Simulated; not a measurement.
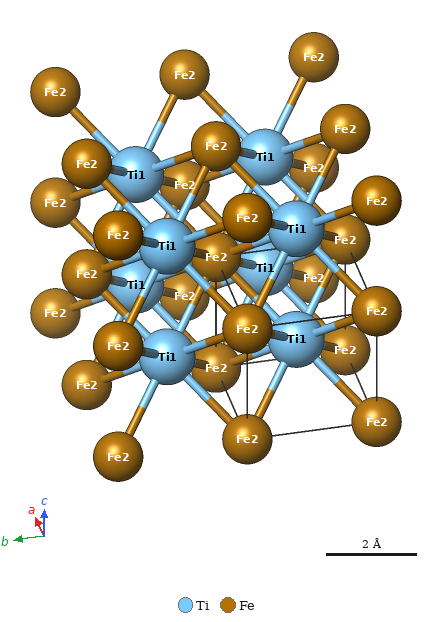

Fig. 1: The input geometry (ball-and-stick view of the cell of the calculation, repeated 2 × 2 × 2, seen at an oblique angle; atoms are numbered from 1 in the order of the input). An atom can appear more than once, as a periodic image.

Single-point calculation of TiFe

System: TiFe (Pm-3m, 2 atoms in the cell).
Method: DFT LDA, scalar-relativistic, plane waves, PAW, spin-polarised.

The structure derives from an entry of the Crystallography Open Database. Figures and captions count atoms from 1; the log counts them from 0 in places.

Input:
```yaml
crystal:
  lattice:
    - [2.9760011225, 0.0, 0.0]
    - [0.0, 2.9760011225, 0.0]
    - [0.0, 0.0, 2.9760011225]
  atoms:
    - { symbol: Ti, position: [0.5, 0.5, 0.5] }
    - { symbol: Fe, position: [0.0, 0.0, 0.0], spin: 2.5 }
basis:
  ecutwfc: 420
  ecutrho_ratio: 4
kpoints:
  mp_grid: { grid: [12, 12, 12] }
hamiltonian:
  xc: lda
scf:
  occupations: { method: gaussian, width: 0.05 }
output:
  forces: true
  stress: true
  eigenvalues: true
  populations: true
magnetization:
  spin_polarized: true
```

Run as:
```bash
dft run input.yaml --threads 4 --pin off --max-ram 9216MiB --backend cpu --events-out ev --progress --plain --runs-dir out
```

What the program printed:
```
Engine: dft, aarch64-unknown-linux-gnu
Pseudopotentials: kind: paw
Pseudopotential: Ti, paw, valence charge 12, recommended cutoff 420 eV (normal), Ti.paw
Pseudopotential: Fe, paw, valence charge 16, recommended cutoff 420 eV (normal), Fe.paw
Functional definition: SPW92
  exchange = slater_x
  correlation = pw_c
Crystal: 2 atoms, lattice volume = 26.357 Å³
Basis set: ecut = 420 eV, 485 PW (Γ)
Bands: 20, of which v1, the nominal top of the filled ones, is band 14 counted from 1 (13 counted from 0)
Symmetry: 48 space group operations
Space group: Pm-3m (ITA 221), of the structure as read, at distance tolerance 3.0e-5 Å
Magnetic group: BNS 221.92 (UNI 1594), of the structure as read, at distance tolerance 3.0e-5 Å
k-points: 84 of 1728
Non-local potential: Ti, projectors of the file, l = 0: 3, l = 1: 2, l = 2: 3, l = 3: 1
Non-local potential: Fe, projectors of the file, l = 0: 3, l = 1: 2, l = 2: 3, l = 3: 1
PAW form: soft (Blöchl's): semilocal exchange-correlation on the pseudo side does not see the compensation charge
PAW frozen core: Ti, regenerated for the run's functional, and the local potential with it (the file was generated under x = pbe(κ = 0.804, μ = 0.2195149727645171), c = pbe(β = 0.06672455060314922))
PAW frozen core: Fe, regenerated for the run's functional, and the local potential with it (the file was generated under x = pbe(κ = 0.804, μ = 0.2195149727645171), c = pbe(β = 0.06672455060314922))
PAW one-centre angular grid: Ti, 590 points (default); XC on 64 Gauss nodes
PAW one-centre angular grid: Fe, 590 points (default); XC on 64 Gauss nodes
Initial density: superposition of atomic densities (chi_scale 0.1, normalization cell)
Starting moments: Σ|m| = 2.5 μB on 1 of 2 sites
Initial wavefunctions: pseudopotential atomic-orbital guess
Functional: x = slater, c = lda
SCF iter   1: F=—  HF=-6872.468543 eV  |F-HF|=—  |Δ(HF+E_count)|=         —  Δρ=2.29e-1 (↑2.29e-1 ↓1.24e-1)  dr2=2.98e0  dr2_m=7.06e0  M=0.025 μB ∫|m|=0.246 μB  β_m=0.30  ethr=3.10e-3  ⟨swp⟩=3.8  Hψ=12646  notcnv=0
Mixer restart at iter 1: flushing history
preconditioner: auto → none  [metal: Δε(μ)=0.047 eV  Ē_g=5.136 eV  σ=0.050 eV  W_gap=0.48  n_scr=6 (ndim 8)  ℏωp=25.1 eV  f_vac=0.000  D(μ)=0.24/eV (n_scr^D=0)  sad-step TF]
SCF iter   2: F=—  HF=-6870.849260 eV  |F-HF|=—  |Δ(HF+E_count)|=    1.62e0  Δρ=1.28e-1 (↑1.28e-1 ↓1.21e-1)  dr2=7.66e-1  dr2_m=3.53e0  M=0.024 μB ∫|m|=0.233 μB  β_m=0.56  ethr=3.10e-3  ⟨swp⟩=2.2  Hψ=6528  notcnv=0  defer=193
SCF iter   3: F=—  HF=-6873.477414 eV  |F-HF|=—  |Δ(HF+E_count)|=    2.63e0  Δρ=1.67e-1 (↑1.67e-1 ↓1.16e-1)  dr2=2.11e1  dr2_m=2.00e-1  M=0.020 μB ∫|m|=0.219 μB  β_m=0.32  ethr=2.73e-3  ⟨swp⟩=3.6  Hψ=8207  notcnv=0  defer=194  recentre
SCF iter   4: F=—  HF=-6871.001464 eV  |F-HF|=—  |Δ(HF+E_count)|=    2.48e0  Δρ=3.63e-2 (↑2.56e-2 ↓3.63e-2)  dr2=1.86e-1  dr2_m=2.05e-1  M=0.016 μB ∫|m|=0.181 μB  β_m=0.35  ethr=2.73e-3  ⟨swp⟩=3.2  Hψ=8527  notcnv=0  defer=216
SCF iter   5: F=—  HF=-6871.149922 eV  |F-HF|=—  |Δ(HF+E_count)|=   1.48e-1  Δρ=8.62e-3 (↑2.78e-3 ↓8.62e-3)  dr2=3.14e-2  dr2_m=2.75e-3  M=0.002 μB ∫|m|=0.114 μB  β_m=0.67  ethr=6.63e-4  ⟨swp⟩=2.3  Hψ=5685  notcnv=0  defer=189
SCF iter   6: F=—  HF=-6871.205782 eV  |F-HF|=—  |Δ(HF+E_count)|=   5.59e-2  Δρ=4.56e-3 (↑4.56e-3 ↓3.30e-3)  dr2=1.26e-2  dr2_m=3.27e-4  M=0.001 μB ∫|m|=0.043 μB  β_m=0.84  ethr=1.12e-4  ⟨swp⟩=2.4  Hψ=5332  notcnv=0  defer=187
SCF iter   7: F=—  HF=-6871.205887 eV  |F-HF|=—  |Δ(HF+E_count)|=   1.05e-4  Δρ=1.37e-3 (↑1.37e-3 ↓1.27e-3)  dr2=3.44e-4  dr2_m=3.53e-4  M=0.001 μB ∫|m|=0.026 μB  β_m=0.80  ethr=4.49e-5  ⟨swp⟩=2.0  Hψ=5025  notcnv=0  defer=186
SCF iter   8: F=—  HF=-6871.205785 eV  |F-HF|=—  |Δ(HF+E_count)|=   1.02e-4  Δρ=7.68e-4 (↑7.68e-4 ↓3.09e-4)  dr2=5.44e-5  dr2_m=6.64e-5  M=0.001 μB ∫|m|=0.017 μB  β_m=0.90  ethr=1.23e-6  ⟨swp⟩=2.0  Hψ=4409  notcnv=0  defer=186
SCF iter   9: F=—  HF=-6871.205789 eV  |F-HF|=—  |Δ(HF+E_count)|=   4.27e-6  Δρ=2.44e-4 (↑2.44e-4 ↓1.04e-4)  dr2=3.88e-5  dr2_m=1.55e-6  M=0.000 μB ∫|m|=0.003 μB  β_m=0.95  ethr=1.94e-7  ⟨swp⟩=2.7  Hψ=5167  notcnv=0  defer=186
SCF iter  10: F=—  HF=-6871.205791 eV  |F-HF|=—  |Δ(HF+E_count)|=   2.23e-6  Δρ=1.10e-4 (↑1.10e-4 ↓3.96e-5)  dr2=5.43e-6  dr2_m=3.28e-7  M=0.000 μB ∫|m|=0.001 μB  β_m=0.86  ethr=1.38e-7  ⟨swp⟩=1.8  Hψ=4081  notcnv=0  defer=186
SCF iter  11: F=—  HF=-6871.205792 eV  |F-HF|=—  |Δ(HF+E_count)|=   5.61e-7  Δρ=9.99e-6 (↑9.99e-6 ↓7.13e-6)  dr2=1.84e-8  dr2_m=1.50e-8  M=0.000 μB ∫|m|=0.000 μB  β_m=0.86  ethr=1.94e-8  ⟨swp⟩=2.0  Hψ=4164  notcnv=0  defer=186
SCF iter  12: F=—  HF=-6871.205792 eV  |F-HF|=—  |Δ(HF+E_count)|=   2.12e-8  Δρ=5.83e-6 (↑5.83e-6 ↓4.12e-6)  dr2=2.87e-8  dr2_m=2.19e-10  M=0.000 μB ∫|m|=0.000 μB  β_m=0.80  ethr=6.57e-11  ⟨swp⟩=2.4  Hψ=4892  notcnv=0  defer=186
SCF iter  13: F=—  HF=-6871.205792 eV  |F-HF|=—  |Δ(HF+E_count)|=   4.03e-9  Δρ=1.78e-7 (↑1.78e-7 ↓1.43e-7)  dr2=1.95e-11  dr2_m=2.42e-12  M=0.000 μB ∫|m|=0.000 μB  β_m=0.90  ethr=6.57e-11  ⟨swp⟩=2.0  Hψ=4347  notcnv=0  defer=186
SCF iter  14: F=-6871.205792 eV  HF=-6871.205792 eV  |F-HF|=4.82e-11  |Δ(HF+E_count)|=  1.91e-11  Δρ=2.53e-7 (↑1.70e-7 ↓2.53e-7)  dr2=5.14e-11  dr2_m=4.85e-13  M=0.000 μB ∫|m|=0.000 μB  ethr=1.00e-12  ⟨swp⟩=5.7  Hψ=10122  notcnv=0
SCF 1 converged in 14 iterations: F = -6871.205792 eV  dr2 = 5.14e-11
  greatest PAW one-centre occupation: 1.000 electrons in one spin orbital (limit 2), on the Fe atom at site 1 (counted from 0), in its partial waves of l = 1
```

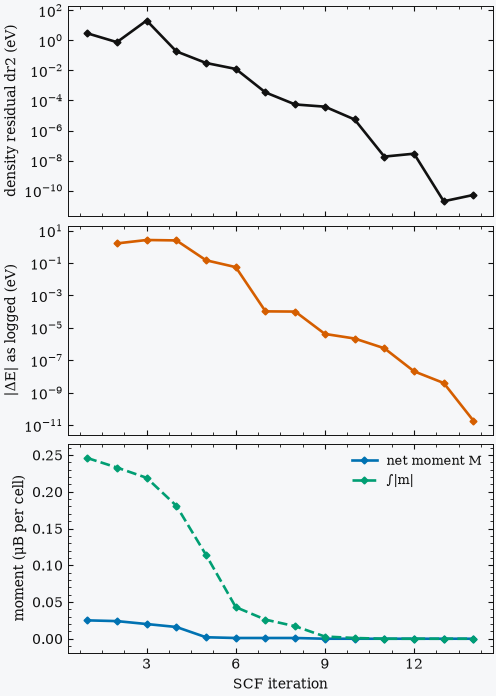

Fig. 2: Convergence of the self-consistent field: density residual dr2, size of the energy change and magnetic moment against the SCF iteration. The residual falls unevenly and jumps up by a factor of two or more 2 times on the way down. The net moment stays at 0.0 μB per cell, and ∫|m| falls to zero.

```
WARN: the starting moments were not kept: the SCF closed with an absolute magnetisation of 3.3e-6 μB, where they sum to 2.5 μB in size (1 site). That is at most 0.1 of that sum. Measured as dr2_m measures the in/out step, that magnetisation stands 6.7e-12 eV from none, at or under the dr2_threshold of 1.0e-7 eV: it is no larger than a step whose dr2_m would equal this threshold. The system may hold no moment; this SCF shows only that its start led to no more than that. To try another start: raise the starting moments (crystal.atoms[].spin, magnetization.per_species, magnetization.initial_magnetization, or on a non-collinear deck that types none of these the spinor_matrix: blocks that start its atoms; where the total moment is fixed, keep their sum and leave initial_magnetization as it is; typed ones take the place of any that the run laid by itself, positive ones on a crystal's lanthanoids without a Hubbard term where scf.initial_density.shell_occupations: [] is typed) or, if the notice of its spin-set hold's release reads "site moments contracting" or "site moments show no strong build", lengthen the hold (scf.mixing.spin_hold: { on: { confirm: 4 } }). Each may lead to a state that holds a moment. A second SCF, from the converged charge density, with the starting moments and any scf.initial_density.shell_occupations laid on it anew, would have followed, and was not run: the deck does not ask for one (magnetization.retry_lost_moments is false, the default). To let it run, set magnetization.retry_lost_moments: true and run the deck again, where that key's refused combinations let it; where memory then withholds it, that run's warning says so.
SCF converged after 14 iterations
Magnetization: 0.0000 μB (14.0000 up, 14.0000 down)
Absolute magnetization: 0.0000 μB (∫|ρ↑−ρ↓|, with the PAW one-centre terms)
Spin contamination: 0.0000 ħ² per cell (⟨S²⟩ above its minimum at these occupations)
Per-site moments (μB) at R_I (Å): [(-9.495353944804031e-7, 1.0631331866826021), (1.7390235861435187e-6, 1.0631331866826021)]
Free energy (F): -6871.205792 eV
Harris-Foulkes:  -6871.205792 eV  (|F-HF|=4.82e-11)
Internal energy: -6871.205180 eV  (E = F + TS)
E sigma→0 (E₀):  -6871.205486 eV
Entropy (-TS):   -0.000612 eV (-0.306 meV/atom)
Fermi energy:    16.628156 eV
--- Per-component energies (eV) ---
  E_band       = -357.304978
  E_kinetic    = 628.560047
  E_local      = -2969.950576  (includes V_loc(G=0)·N_el)
  E_nonlocal   = 229.336585
  E_hartree    = 1249.288193
  E_xc         = -215.545776
  E_vxc        = -275.513935  (∫ρ·V_xc dr)
  E_paw        = -2302.913138  (= ΣΔE_a)
  E_vpaw       = -468.314064  (= ΣTr[D̂ρ^β])
  E_aug_tail   = 0.000880  (compensation charges beyond the density's cutoff)
  E_ewald      = -3490.708881
  E_core_change = 0.727486  (= ΣΔE_core)
  E_smearing   = -0.000612  (= −TS)
  E_closure    = 0.000000  (closes the sum)
  Σ components = -6871.205792   (vs F -6871.205792, Δ=0.00e0)
--- Forces (eV/Å), atoms counted from 1 ---
  atom   1  Ti     0.00000000     0.00000000     0.00000000
  atom   2  Fe    -0.00000000     0.00000000     0.00000000
  max |Σ_I F_I| component: 2.25e-29 eV/Å
--- Stress (GPa, compression-positive) ---
      -17.257188       0.000000      -0.000000
        0.000000     -17.257188       0.000000
        0.000000       0.000000     -17.257188
  P = ⅓ Tr σ = -17.2572 GPa (-172.572 kbar)
--- Band table (eV; the first three rows and the last of 168) ---
  k-point 0 ↑: bands = ["-69.4246", "-39.6539", "-35.8731", "-35.8731", "-35.8731", "-16.0615", "-16.0615", "-16.0615", "9.3143", "13.0078", "13.0078", "15.7065", "15.7065", "15.7065", "17.8715", "17.8715", "19.7699", "19.7699", "19.7699", "26.0908"]
  k-point 1 ↑: bands = ["-69.4244", "-39.6522", "-35.8750", "-35.8728", "-35.8728", "-16.0838", "-16.0601", "-16.0601", "9.4552", "13.0741", "13.0789", "15.6966", "15.6966", "15.7376", "17.7885", "17.9031", "19.5668", "19.5668", "19.7303", "25.4508"]
  k-point 2 ↑: bands = ["-69.4238", "-39.6477", "-35.8803", "-35.8721", "-35.8721", "-16.1443", "-16.0564", "-16.0564", "9.8668", "13.2679", "13.2689", "15.6732", "15.6732", "15.8260", "17.5473", "17.9781", "19.0768", "19.0768", "19.6188", "24.0612"]
  k-point 83 ↓: bands = ["-69.4157", "-39.5544", "-35.9058", "-35.9058", "-35.9058", "-16.3067", "-16.3067", "-16.3067", "14.6137", "14.6137", "14.6137", "14.8145", "14.8145", "14.8145", "16.6890", "16.6890", "20.0408", "20.0408", "24.7225", "25.7138"]
--- Löwdin populations: 2 sites ---
  site symbol       q [e]    m [muB]
     0     Ti     11.7278    -0.0000
     1     Fe     15.9607     0.0000
  spilling = 0.011125 (of n_electrons = 28.000000)
```

File populations.tsv:
```
# site	symbol	l	j	q_up	q_dn
# orbitals = lowdin
# n_electrons = 28.000000
# spilling = 0.011125
0	Ti	0_3S	-	0.962086	0.962086
0	Ti	0_4S	-	0.455900	0.455900
0	Ti	1_3P	-	2.995863	2.995863
0	Ti	2_3D	-	1.450037	1.450039
1	Fe	0_3S	-	0.989221	0.989222
1	Fe	0_4S	-	0.427204	0.427204
1	Fe	1_3P	-	2.995648	2.995648
1	Fe	2_3D	-	3.568286	3.568284
```

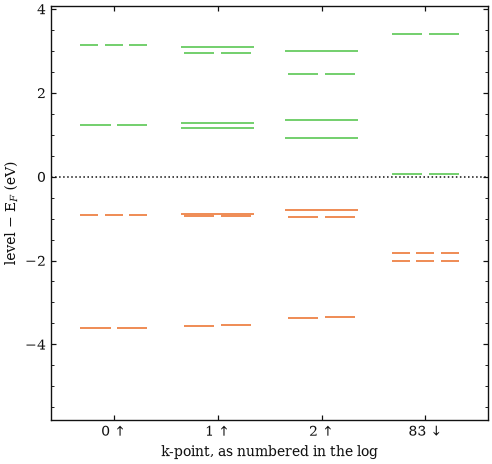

Fig. 3: Kohn–Sham levels near the Fermi level (dotted) at the few k-points that the log prints; levels within 0.02 eV of each other stand side by side. The system is metallic on the full mesh.

Summary:

| quantity | value |
| --- | --- |
| outcome | converged |
| space group (tolerance 0.01 Å) | Pm-3m (221) |
| electrons treated | 28 |
| free energy | −6871.2058 eV |
| Fermi energy | 16.628 eV |
| gap on the k-point mesh | none (metallic) |
| net moment of the cell | 0.00 μB |
| integrated absolute moment | 0.00 μB |
| pressure | −17.26 GPa |
| largest force (length of the vector) | under 0.001 eV/Å |
| hardware | 4 threads of Arm Neoverse V2, 24 GiB of memory available, shared host |
| wall time | 2.5 s (CPU time 8.6 s) |
| peak memory | 0.39 GiB |

Remarks:

The program warns: some starting moments were not kept. The cell is under a tension of 17.3 GPa at this level, so it is not at its equilibrium volume.
